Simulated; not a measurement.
# How the lattice of NaBi takes up heat

NaBi in the tetragonal space group P4/mmm, with a = 3.339 Å and c = 4.765 Å. The phonons behind the curve were computed with LDA from force constants that density-functional perturbation theory gave on 4 × 4 × 2 wavevectors (a plane-wave cutoff of 420 eV and 16 × 16 × 10 k-points), at the computed lattice constants.

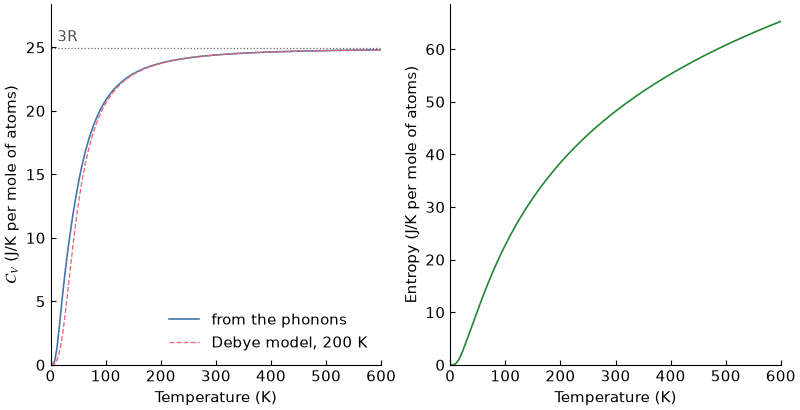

At 300 K the heat capacity is 24.4 J/K per mole of atoms, 98 % of the classical 3R = 24.9. Half of 3R is reached at 43 K and 90 % at 134 K. The highest phonon frequency is 173 cm⁻¹, which corresponds to 249 K: far below that temperature the stiffest modes are hardly excited. The dashed line is a Debye model with 200 K, taken from the second moment of the spectrum. It departs most near 26 K, where it is 3.4 J/K lower than the sum over the computed modes. The vibrational entropy at 300 K is 48.2 J/K per mole of atoms. The calculation is harmonic and at constant volume, so a measured heat capacity at constant pressure lies somewhat higher at high temperature.

Cost of the run (DFPT phonons, LDA, NaBi, 2 atoms, k-mesh 16×16×10, cutoff 420 eV, q-mesh 4×4×2): 3.9 min of wall time on 8 threads of Intel Xeon 6975P-C (Granite Rapids), shared host.
